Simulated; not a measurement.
# GeH₆O₂Si: one molecule under many settings

How do the results and run time of GeH₆O₂Si respond when the settings are drawn wide?

Method: the settings change from run to run; program: unnamed code, Gaussian basis.

### 1 The relaxed structure

The structure was relaxed beforehand with PBE0-D4 in a triple-zeta def2 set.

SMILES `O[SiH](O)[GeH3]`, 10 atoms, charge 0, spin multiplicity 1.

Atoms are counted from 1 here; the program's logs count them from 0.

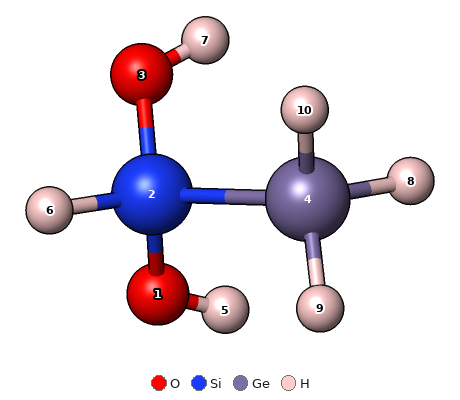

The geometry (oxygen red, silicon blue, germanium purple, hydrogen pink); atoms are numbered from 1 in the order of the file.

### 2 revPBE/def2-mTZVPP

Set apart from the defaults: D3(BJ) dispersion.

in.yaml reads:

```yaml
crystal:
  periodic: [false, false, false]
  atoms:
    - {symbol: O, position_ang: [-1.523229, 1.358451, 0.202314]}
    - {symbol: Si, position_ang: [0.066069, 0.939834, 0.256745]}
    - {symbol: O, position_ang: [0.951449, 1.530695, -0.996714]}
    - {symbol: Ge, position_ang: [0.266520, -1.440809, 0.326269]}
    - {symbol: H, position_ang: [-2.113504, 0.865173, -0.368002]}
    - {symbol: H, position_ang: [0.600140, 1.615278, 1.456736]}
    - {symbol: H, position_ang: [0.925236, 1.074724, -1.838387]}
    - {symbol: H, position_ang: [-0.310063, -2.051868, -0.970214]}
    - {symbol: H, position_ang: [-0.512821, -2.050477, 1.503917]}
    - {symbol: H, position_ang: [1.733303, -1.892100, 0.430235]}
basis:
  gaussian: {orbitals: def2-mTZVPP}
hamiltonian: {xc: {name: revPBE}, dispersion: d3bj}
output: {forces: true}
```

On the command line:

```console
$ dft run in.yaml --threads 4 --pin off --events-out ev --progress --plain --max-ram 10444MiB
```

What it wrote (excerpt; [...] marks lines left out):

```text
Functional definition: revPBE
  name "revPBE"
  cite "Zhang & Yang, Phys. Rev. Lett. 80, 890 (1998) doi:10.1103/PhysRevLett.80.890"
  cite "Perdew, Burke & Ernzerhof, Phys. Rev. Lett. 77, 3865 (1996) doi:10.1103/PhysRevLett.77.3865"
[...]
1237 factors; their error is unknown
[...]
mean field -68584.36930098 eV, -2520.4290836559 hartree, gradient 1.7e-5 eV, S^2 0.000000; 0 other end points of the search recorded, 0 dependent functions left out
[...]
reference -68584.36934835 eV, -2520.4290853968 hartree; 34, 34 occupied and 107, 107 virtual orbitals, 1237 factors
Total energy: -68584.83915670 eV, -2520.4463505349 hartree
Atom 0 at    -1.523229     1.358451     0.202314 Å, force    -0.573701     0.594424     0.351729 eV/Å
Atom 1 at     0.066069     0.939834     0.256745 Å, force     0.306665    -0.580122     0.549599 eV/Å
Atom 2 at     0.951449     1.530695    -0.996714 Å, force     0.559001     0.674411    -0.198094 eV/Å
Atom 3 at     0.266520    -1.440809     0.326269 Å, force     0.002029     0.009810     0.005880 eV/Å
Atom 4 at    -2.113504     0.865173    -0.368002 Å, force    -0.354816    -0.307721    -0.343137 eV/Å
Atom 5 at     0.600140     1.615278     1.456736 Å, force     0.053033     0.111617     0.125731 eV/Å
Atom 6 at     0.925236     1.074724    -1.838387 Å, force    -0.014765    -0.285027    -0.506764 eV/Å
Atom 7 at    -0.310063    -2.051868    -0.970214 Å, force    -0.053895    -0.068370    -0.122646 eV/Å
Atom 8 at    -0.512821    -2.050477     1.503917 Å, force    -0.081007    -0.082870     0.125908 eV/Å
Atom 9 at     1.733303    -1.892100     0.430235 Å, force     0.157457    -0.066149     0.011794 eV/Å
Dipole moment:    -0.140824    -0.241746    -0.325887 e Å
```

Run time: 1.2 s. Hardware: 4 threads of Arm Neoverse V1, shared host; peak memory 0.42 GiB.

Largest force 0.898 eV/Å, dipole 2.06 D.

### 3 revPBE/def2-mTZVPP

Set apart from the defaults: charge +1, multiplicity 2, finite nuclei, D4 dispersion.

in.yaml, as its differences from that of step 2:

```diff
@@ -14,4 +14,6 @@
 basis:
-  gaussian: {orbitals: def2-mTZVPP}
-hamiltonian: {xc: {name: revPBE}, dispersion: d3bj}
+  gaussian: {orbitals: def2-mTZVPP, nuclear_model: gaussian}
+total_charge: 1
+magnetization: {spin_polarized: true, initial_magnetization: 1}
+hamiltonian: {xc: {name: revPBE}, dispersion: d4}
 output: {forces: true}
```

The command is unchanged.

What it wrote (excerpt; [...] marks lines left out):

```text
Functional definition: revPBE
  name "revPBE"
  cite "Zhang & Yang, Phys. Rev. Lett. 80, 890 (1998) doi:10.1103/PhysRevLett.80.890"
  cite "Perdew, Burke & Ernzerhof, Phys. Rev. Lett. 77, 3865 (1996) doi:10.1103/PhysRevLett.77.3865"
[...]
1237 factors; their error is unknown
[...]
mean field -68574.73125915 eV, -2520.0748921514 hartree, gradient 2.7e-5 eV, S^2 0.751652; 4 other end points of the search recorded, 0 dependent functions left out
[...]
reference -68574.73130525 eV, -2520.0748938457 hartree; 34, 33 occupied and 107, 108 virtual orbitals, 1237 factors
Total energy: -68575.20847923 eV, -2520.0924296659 hartree
Atom 0 at    -1.523229     1.358451     0.202314 Å, force     0.492292    -0.670011     0.571365 eV/Å
Atom 1 at     0.066069     0.939834     0.256745 Å, force    -0.187743     2.982236     0.038917 eV/Å
Atom 2 at     0.951449     1.530695    -0.996714 Å, force     0.216555    -0.688036     0.703322 eV/Å
Atom 3 at     0.266520    -1.440809     0.326269 Å, force     0.238440    -2.833335     0.083016 eV/Å
Atom 4 at    -2.113504     0.865173    -0.368002 Å, force    -0.969570    -0.090688    -0.653091 eV/Å
Atom 5 at     0.600140     1.615278     1.456736 Å, force     0.215350    -0.248516     0.409315 eV/Å
Atom 6 at     0.925236     1.074724    -1.838387 Å, force     0.097608    -0.018231    -1.168166 eV/Å
Atom 7 at    -0.310063    -2.051868    -0.970214 Å, force    -0.156313     0.521799    -0.249514 eV/Å
Atom 8 at    -0.512821    -2.050477     1.503917 Å, force    -0.205965     0.505818     0.243612 eV/Å
Atom 9 at     1.733303    -1.892100     0.430235 Å, force     0.259346     0.538963     0.021223 eV/Å
Dipole moment:    -0.130306    -0.144547    -0.289791 e Å
```

Run time: 3.9 s. Hardware: 4 threads of Arm Neoverse V1, shared host; peak memory 0.42 GiB.

Largest force 2.988 eV/Å, ⟨S²⟩ 0.752.

### 4 B2PLYP/def2-SVP

Options: charge +1, multiplicity 2, atoms shaken by 0.03 Å.

in.yaml reads:

```yaml
crystal:
  periodic: [false, false, false]
  atoms:
    - {symbol: O, position_ang: [-1.528698, 1.361469, 0.194773]}
    - {symbol: Si, position_ang: [0.063876, 0.956262, 0.266169]}
    - {symbol: O, position_ang: [0.970994, 1.593582, -1.052587]}
    - {symbol: Ge, position_ang: [0.226646, -1.460914, 0.272847]}
    - {symbol: H, position_ang: [-2.082572, 0.877193, -0.417253]}
    - {symbol: H, position_ang: [0.643308, 1.637679, 1.473377]}
    - {symbol: H, position_ang: [0.933702, 1.055332, -1.838936]}
    - {symbol: H, position_ang: [-0.292440, -2.052700, -0.985409]}
    - {symbol: H, position_ang: [-0.544831, -1.967525, 1.481787]}
    - {symbol: H, position_ang: [1.691700, -1.847857, 0.468162]}
basis:
  gaussian: {orbitals: def2-SVP}
total_charge: 1
magnetization: {spin_polarized: true, initial_magnetization: 1}
hamiltonian: {xc: {name: B2PLYP}}
```

The command is unchanged.

What it wrote (excerpt; [...] marks lines left out):

```text
Functional definition: B2PLYP
  name "B2PLYP"
  cite "Grimme, J. Chem. Phys. 124, 034108 (2006) doi:10.1063/1.2148954"
  cite "Becke, Phys. Rev. A 38, 3098 (1988) doi:10.1103/PhysRevA.38.3098"
  cite "Lee, Yang & Parr, Phys. Rev. B 37, 785 (1988) doi:10.1103/PhysRevB.37.785"
[...]
1048 factors; integrals over basis functions are off by at most 1.4e-3 eV
[...]
mean field -68543.31126942 eV, -2518.9202288261 hartree, gradient 3.4e-6 eV, S^2 0.758794; 2 other end points of the search recorded, 0 dependent functions left out
16 core orbitals not correlated: weight in the atoms' cores, before any rotation towards them, 1.000 or more for the frozen orbitals, at most 0.000 for the correlated occupied ones
reference -68543.31142458 eV, -2518.9202345282 hartree; 18, 17 occupied and 74, 75 virtual orbitals, 1048 factors
second order -23.58892520 eV of doubles, -0.00000000 eV of singles
Total energy: -68549.68043439 eV, -2519.1542913215 hartree
```

Wall time 5.5 s (4 threads of Arm Neoverse V1, shared host); peak memory 0.51 GiB.

⟨S²⟩ 0.759.

### 5 B3LYP5/cc-pVDZ

in.yaml reads:

```yaml
crystal:
  periodic: [false, false, false]
  atoms:
    - {symbol: O, position_ang: [-1.523229, 1.358451, 0.202314]}
    - {symbol: Si, position_ang: [0.066069, 0.939834, 0.256745]}
    - {symbol: O, position_ang: [0.951449, 1.530695, -0.996714]}
    - {symbol: Ge, position_ang: [0.266520, -1.440809, 0.326269]}
    - {symbol: H, position_ang: [-2.113504, 0.865173, -0.368002]}
    - {symbol: H, position_ang: [0.600140, 1.615278, 1.456736]}
    - {symbol: H, position_ang: [0.925236, 1.074724, -1.838387]}
    - {symbol: H, position_ang: [-0.310063, -2.051868, -0.970214]}
    - {symbol: H, position_ang: [-0.512821, -2.050477, 1.503917]}
    - {symbol: H, position_ang: [1.733303, -1.892100, 0.430235]}
basis:
  gaussian: {orbitals: cc-pVDZ}
hamiltonian: {xc: {name: B3LYP5}}
output: {forces: true}
```

The command is unchanged.

What it wrote (excerpt; [...] marks lines left out):

```text
Functional definition: B3LYP5
  name "B3LYP5"
  cite "Stephens, Devlin, Chabalowski & Frisch, J. Phys. Chem. 98, 11623 (1994) doi:10.1021/j100096a001"
  cite "Becke, Phys. Rev. A 38, 3098 (1988) doi:10.1103/PhysRevA.38.3098"
  cite "Lee, Yang & Parr, Phys. Rev. B 37, 785 (1988) doi:10.1103/PhysRevB.37.785"
  cite "Vosko, Wilk & Nusair, Can. J. Phys. 58, 1200 (1980) doi:10.1139/p80-159"
[...]
1024 factors; integrals over basis functions are off by at most 9.5e-4 eV
[...]
mean field -68583.49883304 eV, -2520.3970945491 hartree, gradient 2.9e-5 eV, S^2 0.000000; 0 other end points of the search recorded, 0 dependent functions left out
[...]
reference -68583.49909843 eV, -2520.3971043021 hartree; 34, 34 occupied and 69, 69 virtual orbitals, 1024 factors
Total energy: -68583.49909843 eV, -2520.3971043021 hartree
Atom 0 at    -1.523229     1.358451     0.202314 Å, force    -1.067400     0.582208     0.233913 eV/Å
Atom 1 at     0.066069     0.939834     0.256745 Å, force     0.483264    -0.737278     0.891512 eV/Å
Atom 2 at     0.951449     1.530695    -0.996714 Å, force     0.771560     0.710907    -0.657532 eV/Å
Atom 3 at     0.266520    -1.440809     0.326269 Å, force     0.016620    -0.011630     0.033106 eV/Å
Atom 4 at    -2.113504     0.865173    -0.368002 Å, force    -0.257016    -0.211890    -0.251109 eV/Å
Atom 5 at     0.600140     1.615278     1.456736 Å, force     0.052803     0.083818     0.121324 eV/Å
Atom 6 at     0.925236     1.074724    -1.838387 Å, force    -0.013931    -0.195562    -0.368151 eV/Å
Atom 7 at    -0.310063    -2.051868    -0.970214 Å, force    -0.049471    -0.070829    -0.113600 eV/Å
Atom 8 at    -0.512821    -2.050477     1.503917 Å, force    -0.071253    -0.082087     0.104648 eV/Å
Atom 9 at     1.733303    -1.892100     0.430235 Å, force     0.134823    -0.067658     0.005888 eV/Å
Dipole moment:    -0.157272    -0.244067    -0.360155 e Å
```

Wall time 1.6 s (4 threads of Arm Neoverse V1, shared host); peak memory 0.42 GiB.

Largest force 1.254 eV/Å, dipole 2.22 D.

### 6 wB97/def2-mTZVP

in.yaml, as its differences from that of step 5:

```diff
@@ -14,4 +14,4 @@
 basis:
-  gaussian: {orbitals: cc-pVDZ}
-hamiltonian: {xc: {name: B3LYP5}}
+  gaussian: {orbitals: def2-mTZVP}
+hamiltonian: {xc: {name: wB97}}
 output: {forces: true}
```

Launched as before.

What it wrote (excerpt; [...] marks lines left out):

```text
Functional definition: wB97
  name "wB97"
  cite "Chai & Head-Gordon, J. Chem. Phys. 128, 084106 (2008) doi:10.1063/1.2834918"
  cite "Becke, J. Chem. Phys. 107, 8554 (1997) doi:10.1063/1.475007"
[...]
  # The coefficients of nought are those of the uniform gas.
[...]
      + integral(e_c_pw_opposite_spin*poly(b97_u_opposite, 1, cos1, cos2, cos3, cos4))
1125 factors; their error is unknown
466 factors; integrals over basis functions are off by at most 1.5e-5 eV
[...]
mean field -68594.76923037 eV, -2520.8112740115 hartree, gradient 1.7e-5 eV, S^2 0.000000; 0 other end points of the search recorded, 0 dependent functions left out
[...]
reference -68594.76921927 eV, -2520.8112736037 hartree; 34, 34 occupied and 90, 90 virtual orbitals, 1125 factors
Total energy: -68594.76921927 eV, -2520.8112736037 hartree
Atom 0 at    -1.523229     1.358451     0.202314 Å, force    -0.299693     0.186857     0.087675 eV/Å
Atom 1 at     0.066069     0.939834     0.256745 Å, force     0.250883    -0.319147     0.472020 eV/Å
Atom 2 at     0.951449     1.530695    -0.996714 Å, force     0.230969     0.224006    -0.169646 eV/Å
Atom 3 at     0.266520    -1.440809     0.326269 Å, force    -0.003166    -0.006781    -0.007846 eV/Å
Atom 4 at    -2.113504     0.865173    -0.368002 Å, force    -0.170903    -0.091224    -0.118888 eV/Å
Atom 5 at     0.600140     1.615278     1.456736 Å, force    -0.023309    -0.038113    -0.053570 eV/Å
Atom 6 at     0.925236     1.074724    -1.838387 Å, force     0.022704    -0.077943    -0.212354 eV/Å
Atom 7 at    -0.310063    -2.051868    -0.970214 Å, force     0.030127     0.043427     0.069663 eV/Å
Atom 8 at    -0.512821    -2.050477     1.503917 Å, force     0.042387     0.043832    -0.062722 eV/Å
Atom 9 at     1.733303    -1.892100     0.430235 Å, force    -0.079998     0.035087    -0.004331 eV/Å
Dipole moment:    -0.137998    -0.279570    -0.325400 e Å
```

Wall time 3.6 s (4 threads of Arm Neoverse V1, shared host); peak memory 0.42 GiB.

Largest force 0.623 eV/Å, dipole 2.16 D.

(Continued in part 2 of 2.)
